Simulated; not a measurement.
# Band structure of CaC₂

CaC₂ (space group I4/mmm, No. 139), with a = 3.820 Å and c = 6.338 Å. The bands below were computed with PBEsol (a plane-wave cutoff of 420 eV and 10 × 10 × 10 k-points). Dots are the computed points. Zero is the top of the valence band.

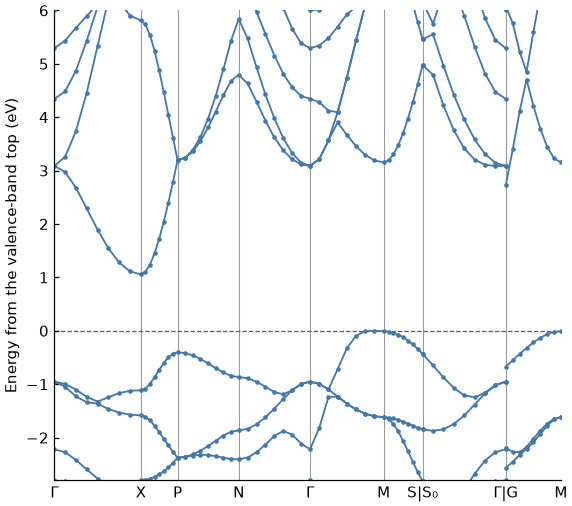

## Read from the plot

1. Where on the path is the highest filled state?
2. Where does the lowest empty state lie?
3. Is the gap on this path direct, and how large is it?

## Answers

1. Between M and Γ (about 12 % of the way from M).
2. At X.
3. Indirect, 1.06 eV; the smallest vertical gap is 2.17 eV.

Gaps from PBEsol tend to fall short of measured ones, often by a third or more. Whether CaC₂ takes this structure at room conditions isn't tested here.

Wall times of the underlying runs (PBEsol, CaC2, 3 atoms, k-mesh 10×10×10, cutoff 420 eV), all on 2 threads of Arm Neoverse V2, shared host:

| run | dense mesh | wall time |
| --- | --- | --- |
| cell relaxation | – | 3.3 s |
| SCF, dense-mesh levels and bands, from a saved state | 16×16×16 | 5.3 s |
